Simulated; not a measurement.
# H₂: geometry relaxation

H₂, computed with RKS PBE0-D4/def2-TZVP.

Figures and captions count atoms from 1; the log counts them from 0 in places.

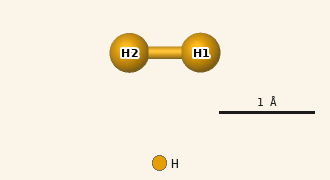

The structure as given in the input (ball-and-stick view, seen at a tilt; atoms are numbered from 1 in the order of the input). Bond lengths as drawn: H–H 0.75 Å.

Key numbers:

| quantity | value |
| --- | --- |
| outcome | converged |
| total energy | −31.7903 eV |
| mean-field energy | −31.7887 eV |
| dispersion energy | −0.0016 eV |
| SCF solution under orbital rotations | stable |
| largest force (length of the vector) at the end | 0.002 eV/Å |
| dipole moment | 0.00 D |
| hardware | 4 threads of Intel Xeon @ 2.50GHz, 180 GiB of memory available, shared host |
| peak memory | 0.41 GiB |

The input:
```yaml
crystal:
  periodic: [false, false, false]
  atoms:
    - {symbol: H, position_ang: [0.527897, -0.329136, -2.570193]}
    - {symbol: H, position_ang: [1.233861, -0.407278, -2.332962]}
basis:
  gaussian: {orbitals: def2-TZVP}
hamiltonian: {xc: pbe0, dispersion: d4}
relax: {f_tol: 0.005, max_steps: 200}
```

Command:
```bash
dft run in.yaml --threads 4 --pin off --events-out ev --progress --plain --max-ram 9574MiB
```

What the program printed:
```
Functional definition: PBE0
  name "PBE0"
  cite "Adamo & Barone, J. Chem. Phys. 110, 6158 (1999) doi:10.1063/1.478522"
  cite "Perdew, Burke & Ernzerhof, Phys. Rev. Lett. 77, 3865 (1996) doi:10.1103/PhysRevLett.77.3865"
  parent pbe
  parameter a = 0.25
  parameter kappa = 0.804
  parameter beta = 0.06672455060314922
  exchange = (1 - a)*pbe_x(kappa = kappa, mu = beta*pi^2/3) + a*exact_x
  correlation = pbe_c(beta = beta)
88 factors; their error is unknown
mean field evaluation 1: about -31.7049 eV, gradient 5.0e0 eV
mean field evaluation 2: about -31.7887 eV, gradient 7.3e-1 eV
mean field evaluation 4: about -31.7885 eV, gradient 5.9e-2 eV
mean field evaluation 8: about -31.7885 eV, gradient 1.7e-5 eV
mean field -31.78851811 eV, -1.1682064934 hartree, gradient 1.7e-5 eV, S^2 0.000000; 0 other end points of the search recorded, 0 dependent functions left out
the calculation of the forces begins
reference -31.78853399 eV, -1.1682070770 hartree; 1, 1 occupied and 11, 11 virtual orbitals, 88 factors
relax step   1: F+E_penalty+E_count = -31.79012560 eV  Δ(F+E_penalty+E_count) = +0.000e0 eV  max|allowed force component| = 9.211e-2 eV/Å  Δτ_max = 0.0000 Å  (15 SCF iters, accepted)
these checks for a lower state are left out or cut short: starts, cluster_reference, orbital_swaps, neighbouring_geometries, increment
88 factors; their error is unknown
mean field evaluation 16: about -31.7887 eV, gradient 8.2e-6 eV
mean field -31.78865268 eV, -1.1682114389 hartree, gradient 8.2e-6 eV, S^2 0.000000; 0 other end points of the search recorded, 0 dependent functions left out
the calculation of the forces begins
reference -31.78866855 eV, -1.1682120219 hartree; 1, 1 occupied and 11, 11 virtual orbitals, 88 factors
relax step   2: F+E_penalty+E_count = -31.79025924 eV  Δ(F+E_penalty+E_count) = -1.336e-4 eV  max|allowed force component| = 1.933e-3 eV/Å  Δτ_max = 0.0013 Å  (18 SCF iters, accepted)
88 factors; their error is unknown
mean field -31.78865268 eV, -1.1682114389 hartree, gradient 8.1e-6 eV, S^2 0.000000; 1 other end points of the search recorded, 0 dependent functions left out
the calculation of the forces begins
reference -31.78866855 eV, -1.1682120219 hartree; 1, 1 occupied and 11, 11 virtual orbitals, 88 factors
Total energy: -31.79027510 eV, -1.1682710618 hartree
Atom 0 at     0.529157    -0.329275    -2.569770 Å, force     0.001933    -0.000214     0.000649 eV/Å
Atom 1 at     1.232601    -0.407139    -2.333385 Å, force    -0.001933     0.000214    -0.000649 eV/Å
Dipole moment:     0.000000     0.000000     0.000000 e Å
```

Trajectory as extended XYZ (Å, eV, eV/Å), 2 frames, from step=1 to step=2:
```
2
Properties=species:S:1:pos:R:3:forces:R:3 step=1 energy=-31.79013
H     0.5279   -0.3291   -2.5702    0.0921  -0.0102   0.0310
H     1.2339   -0.4073   -2.3330   -0.0921   0.0102  -0.0310
2
Properties=species:S:1:pos:R:3:forces:R:3 step=2 energy=-31.79026
H     0.5292   -0.3293   -2.5698    0.0019  -0.0002   0.0006
H     1.2326   -0.4071   -2.3334   -0.0019   0.0002  -0.0006
```

Time and hardware: the PBE0-D4/def2-TZVP relaxation behind this (2 atoms in its input) needed 0.3 s (wall time) on 4 threads of Intel Xeon at 2.5 GHz. The machine was shared, so the time is rough. The program was a development build.
